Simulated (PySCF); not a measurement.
# 4-hydroxy-1-fluorobenzene: NMR shifts at several levels of theory, part 1 of 2

How much do the NMR shifts of 4-hydroxy-1-fluorobenzene (`Oc1ccc(F)cc1`) depend on the level of theory, and what does each level cost?

The runs use PySCF 2.14.0, with density-fitted response routines of our own; the level of theory stands in each step. All values are computed, except where a source is named. Atoms count from 0, in the outputs and in this text.

**Measured values to compare with.**

From G. Saielli, R. Bini, A. Bagno, Computational 19F NMR. 2. Organic compounds, RSC Adv. 2014, ESI (exp. from Berger-Braun-Kalinowski 1994 and Everett 1995): ¹⁹F shift of F5 against CFCl3 (phase not stated) -124.6 ppm.

The results are compared with them further down.

## (1) The molecule as given

13 atoms, charge 0, multiplicity 1; geometry from: GFN2-xTB.

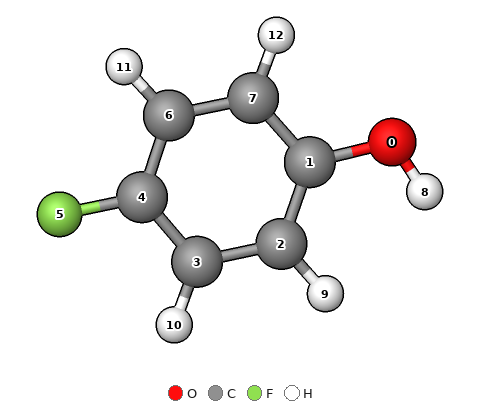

As it starts; oxygen red, carbon grey, fluorine green, hydrogen white, atoms numbered; sticks join atoms by distance.

## (2) Optimising the geometry at PBE0-D3(BJ)/def2-SVP

What the job is given:

```
{"job": {"xc": "PBE0", "basis": "def2-SVP", "d3": "d3bj", "grid": 1, "kind": "geom"}, "charge": 0, "multiplicity": 1}
O     -2.164952    -0.895102    -0.891928
C     -0.996294    -0.410264    -0.397551
C      0.079877    -0.096204    -1.220234
C      1.253448     0.395303    -0.677892
C      1.335222     0.566781     0.690322
F      2.480486     1.046164     1.225207
C      0.276836     0.261119     1.527951
C     -0.891681    -0.228150     0.979601
H     -2.110121    -0.976698    -1.851786
H     -0.001266    -0.236899    -2.289451
H      2.095337     0.643264    -1.304207
H      0.375742     0.407934     2.591618
H     -1.737022    -0.476761     1.600622
```

What it wrote:

```text
step   0  E = -405.97263140  max force = 0.017453
step   1  E = -405.97375663  max force = 0.002753
step   2  E = -405.97376719  max force = 0.001040
step   3  E = -405.97377579  max force = 0.000588
step   4  E = -405.97377728  max force = 0.000512
step   5  E = -405.97377833  max force = 0.000383
optimisation converged
```

It took 77 s on 1 thread, shared host.

Step by step:

```tsv
step	energy from step 0 (eV)	largest force component (eV/Å)
0	0.0000	0.8975
1	-0.0306	0.1416
2	-0.0309	0.0535
3	-0.0311	0.0302
4	-0.0312	0.0263
5	-0.0312	0.0197
```

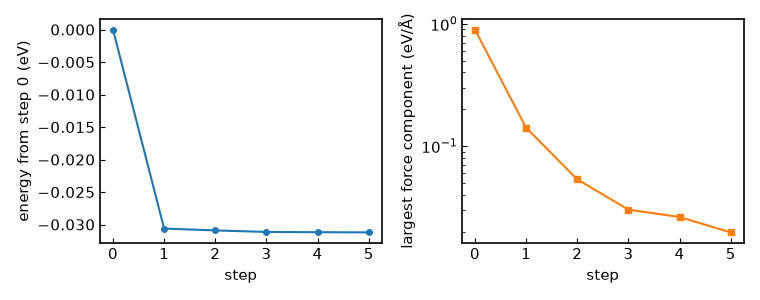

Energy and force, step by step.

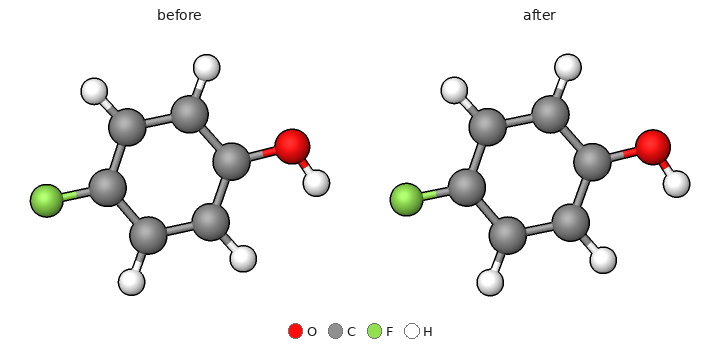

The geometry before (left) and after (right).

Close pairs (by a distance rule), those that changed most:

```tsv
bond	before (Å)	after (Å)	change (Å)
C4–F5	1.352	1.335	-0.017
C7–H12	1.078	1.092	+0.014
C6–H11	1.078	1.092	+0.013
C3–H10	1.078	1.092	+0.013
C2–H9	1.081	1.094	+0.013
C2–C3	1.383	1.394	+0.011
C6–C7	1.380	1.390	+0.010
O0–C1	1.358	1.351	-0.008
```

The end geometry stands in the next job.

```tsv
at the end point	value
point group (found at 0.08 Å tolerance)	Cs
rotational constants (GHz, main isotopes)	5.653, 1.457, 1.159
dipole moment (D)	2.08
```

## (3) Shielding tensors: PBE0/def2-SVP

What the job is given:

```
{"job": {"kind": "nmr", "xc": "PBE0", "basis": "def2-SVP", "pop": true}, "charge": 0, "multiplicity": 1}
O     -2.030342    -0.964620    -0.924173
C     -0.863061    -0.495610    -0.431910
C      0.230001    -0.181430    -1.244688
C      1.411792     0.301849    -0.685602
C      1.493313     0.468026     0.689428
F      2.623101     0.930544     1.230077
C      0.416382     0.159830     1.513511
C     -0.760721    -0.322043     0.952713
H     -1.965571    -1.037040    -1.881811
H      0.159294    -0.314488    -2.328719
H      2.271954     0.551257    -1.309824
H      0.512025     0.301183     2.591876
H     -1.620485    -0.571622     1.577317
```

With the program's defaults for keys left out, this is: GIAO PBE0/def2-SVP NMR shielding, non-relativistic, gas phase.

What it wrote:

```text
coarse grid: 11792 points
cycle   1  E = -405.8129148618  dE =  1.412e+00  |g| = 6.827e-01  |ddm| = 4.466e+00
cycle   2  E = -405.7550137719  dE =  5.790e-02  |g| = 8.978e-01  |ddm| = 1.580e+00
cycle   3  E = -405.8979802949  dE = -1.430e-01  |g| = 1.145e-01  |ddm| = 9.406e-01
cycle   4  E = -405.9008638474  dE = -2.884e-03  |g| = 3.927e-02  |ddm| = 1.641e-01
cycle   5  E = -405.9012104566  dE = -3.466e-04  |g| = 1.488e-02  |ddm| = 5.410e-02
cycle   6  E = -405.9012669324  dE = -5.648e-05  |g| = 3.661e-03  |ddm| = 2.055e-02
cycle   7  E = -405.9012702289  dE = -3.296e-06  |g| = 1.302e-03  |ddm| = 5.037e-03
final grid: 116920 points
cycle   8  E = -405.9631976237  dE = -2.043e-05  |g| = 8.830e-03  |ddm| = 3.388e-02
cycle   9  E = -405.9631793496  dE =  1.827e-05  |g| = 1.312e-02  |ddm| = 2.129e-02
cycle  10  E = -405.9632152129  dE = -3.586e-05  |g| = 8.822e-04  |ddm| = 1.294e-02
cycle  11  E = -405.9632153863  dE = -1.734e-07  |g| = 1.367e-04  |ddm| = 1.051e-03
cycle  12  E = -405.9632153894  dE = -3.098e-09  |g| = 6.805e-05  |ddm| = 2.465e-04
cycle  13  E = -405.9632153904  dE = -9.958e-10  |g| = 2.298e-05  |ddm| = 1.020e-04
converged SCF energy = -405.9632153904

GIAO shielding tensors (ppm)
atom      isotropic    diamagn.    paramagn.     s11        s22        s33       span
  0 O      231.648     381.503    -149.855    183.637    249.986    261.321     77.684
  1 C       44.977     257.509    -212.532    -38.485     35.606    137.810    176.295
  2 C       83.107     255.398    -172.291      7.922     73.336    168.062    160.140
  3 C       79.649     252.786    -173.136      0.430     60.332    178.186    177.756
  4 C       38.861     253.751    -214.889    -37.872     51.120    103.337    141.209
  5 F      319.986     469.220    -149.235    248.940    313.075    397.942    149.002
  6 C       78.100     252.636    -174.536     -2.045     57.415    178.931    180.976
  7 C       79.914     251.513    -171.599      2.806     58.986    177.950    175.144
  8 H       28.108      31.417      -3.309     20.283     26.871     37.171     16.888
  9 H       25.177      32.833      -7.657     21.555     25.754     28.222      6.668
 10 H       24.650      30.613      -5.963     21.318     25.220     27.411      6.094
 11 H       24.508      30.468      -5.959     21.250     25.034     27.242      5.991
 12 H       24.603      31.217      -6.614     21.026     25.109     27.676      6.650
```

It took 19 s on 1 thread, shared host.

Shifts follow as δ = σ(reference) − σ, with reference shieldings (ppm) from runs at the same level and on the same kind of geometry: ¹H TMS 31.34, ¹³C TMS 193.7, ¹⁹F CFCl3 214.6, ¹⁷O H2O 343.0. The references are single molecules in the gas phase, so shifts against H2O, NH3, PH3, H3PO4 or CFCl3 are not on the usual liquid scales and can be off by tens of ppm. Atoms listed in one row are averaged.

```tsv
atoms	environment	σ (ppm)	δ (ppm)	measured
C4	aromatic carbon bearing fluorine	38.9	154.9	–
C1	aromatic carbon bearing oxygen	45.0	148.7	–
C3, C6	aromatic CH	78.9	114.8	–
C2, C7	aromatic CH	81.5	112.2	–
H10, H11	hydrogen on an aromatic CH	24.58	6.76	–
H9, H12	hydrogen on an aromatic CH	24.89	6.45	–
H8	hydrogen on a phenol-type oxygen	28.11	3.23	–
O0	phenol-type oxygen	231.6	111.4	–
F5	aryl fluorine	320.0	-105.3	-124.6
```

Sources of the measured values: G. Saielli, R. Bini, A. Bagno, Computational 19F NMR. 2. Organic compounds, RSC Adv. 2014, ESI (exp. from Berger-Braun-Kalinowski 1994 and Everett 1995), against CFCl3.

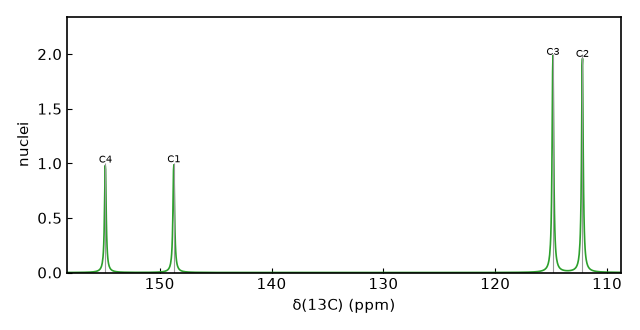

¹³C lines at the computed shifts, without couplings. Lines are broadened to a width of 0.17 ppm (Lorentzian).

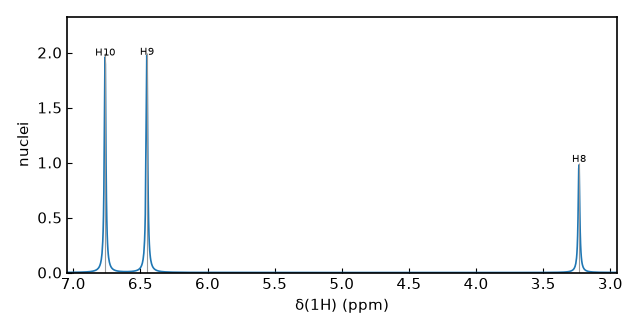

¹H lines at the computed shifts, without couplings. Lines are broadened to a width of 0.01 ppm (Lorentzian).

Charges from the same density, by scheme (e):

```tsv
atoms	Mulliken	IAO	Hirshfeld	ESP fit
O0	-0.21	-0.46	-0.18	-0.54
C1	0.15	0.20	0.07	0.35
C2, C7	-0.06	-0.19	-0.07	-0.27
C3, C6	-0.09	-0.18	-0.07	-0.26
C4	0.28	0.27	0.07	0.34
F5	-0.21	-0.26	-0.08	-0.20
```

ESP fit charges:

O0 -0.54; C1 0.35; C2 -0.31; C3 -0.25; C4 0.34; F5 -0.20; C6 -0.28; C7 -0.22; H8 0.41; H9 0.17; H10 0.18; H11 0.18; H12 0.18

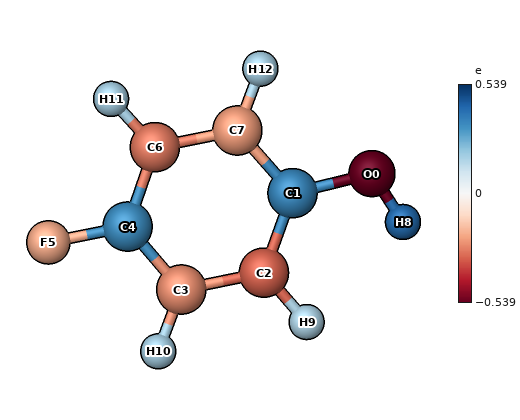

ESP fit charges, as colours on the atoms.

Mayer bond orders: O0–C1 1.18, C1–C2 1.33, C2–C3 1.36, C3–C4 1.38, C4–F5 1.05, C4–C6 1.36, C6–C7 1.38, C7–C1 1.36.

Ring of atoms C1, C2, C3, C4, C6, C7: NICS(0) -11.1, NICS(1) -10.9, NICS(1)zz -26.0 ppm (means of both faces).

## (4) NMR shieldings: PBE0/def2-TZVP

Settings changed since step 3:

```diff
@@ -1,2 +1,2 @@
-{"job": {"kind": "nmr", "xc": "PBE0", "basis": "def2-SVP", "pop": true}, "charge": 0, "multiplicity": 1}
+{"job": {"kind": "nmr", "xc": "PBE0", "basis": "def2-TZVP", "pop": true}, "charge": 0, "multiplicity": 1}
 O     -2.030342    -0.964620    -0.924173
```

Level: GIAO PBE0/def2-TZVP NMR shielding, non-relativistic, gas phase.

What it wrote:

```text
coarse grid: 11792 points
cycle   1  E = -406.3407360599  dE =  1.475e+00  |g| = 7.072e-01  |ddm| = 5.908e+00
cycle   2  E = -406.2763843700  dE =  6.435e-02  |g| = 9.541e-01  |ddm| = 3.205e+00
cycle   3  E = -406.4269512218  dE = -1.506e-01  |g| = 1.257e-01  |ddm| = 2.294e+00
cycle   4  E = -406.4300585226  dE = -3.107e-03  |g| = 4.978e-02  |ddm| = 1.838e-01
cycle   5  E = -406.4306168904  dE = -5.584e-04  |g| = 1.573e-02  |ddm| = 5.405e-02
cycle   6  E = -406.4306746639  dE = -5.777e-05  |g| = 4.630e-03  |ddm| = 1.585e-02
cycle   7  E = -406.4306799797  dE = -5.316e-06  |g| = 1.219e-03  |ddm| = 5.125e-03
final grid: 116920 points
cycle   8  E = -406.4180431360  dE = -6.125e-05  |g| = 8.443e-03  |ddm| = 8.817e-02
cycle   9  E = -406.4180275059  dE =  1.563e-05  |g| = 1.228e-02  |ddm| = 1.918e-02
cycle  10  E = -406.4180579517  dE = -3.045e-05  |g| = 1.233e-03  |ddm| = 1.438e-02
cycle  11  E = -406.4180582000  dE = -2.483e-07  |g| = 2.852e-04  |ddm| = 2.654e-03
cycle  12  E = -406.4180582169  dE = -1.690e-08  |g| = 7.693e-05  |ddm| = 4.298e-04
cycle  13  E = -406.4180582179  dE = -9.297e-10  |g| = 4.389e-05  |ddm| = 1.164e-04
cycle  14  E = -406.4180582184  dE = -5.098e-10  |g| = 5.988e-06  |ddm| = 4.657e-05
converged SCF energy = -406.4180582184

GIAO shielding tensors (ppm)
atom      isotropic    diamagn.    paramagn.     s11        s22        s33       span
  0 O      218.701     384.485    -165.784    169.848    227.938    258.316     88.467
  1 C       28.194     247.768    -219.574    -60.832     20.576    124.837    185.668
  2 C       69.746     258.381    -188.635    -11.310     64.169    156.378    167.688
  3 C       66.546     257.045    -190.499    -18.404     50.684    167.359    185.764
  4 C       22.704     243.708    -221.004    -59.472     37.921     89.663    149.134
  5 F      306.938     471.231    -164.293    232.806    311.621    376.387    143.580
  6 C       64.857     255.981    -191.124    -21.005     47.707    167.868    188.873
  7 C       66.825     255.974    -189.149    -16.681     49.783    167.373    184.053
  8 H       27.985      29.746      -1.760     20.140     27.116     36.700     16.560
  9 H       24.983      32.541      -7.558     21.863     24.814     28.270      6.407
 10 H       24.504      30.389      -5.885     21.560     24.414     27.538      5.978
 11 H       24.390      30.251      -5.862     21.532     24.220     27.418      5.886
 12 H       24.491      30.678      -6.187     21.369     24.302     27.801      6.432
```

It took 60 s on 1 thread, shared host.

This run: δ C4 163.9, C1 158.5, C3 121.0, C2 118.4, H10 7.03, H9 6.74 ppm (means over like atoms).

(Continued in part 2 of 2.)
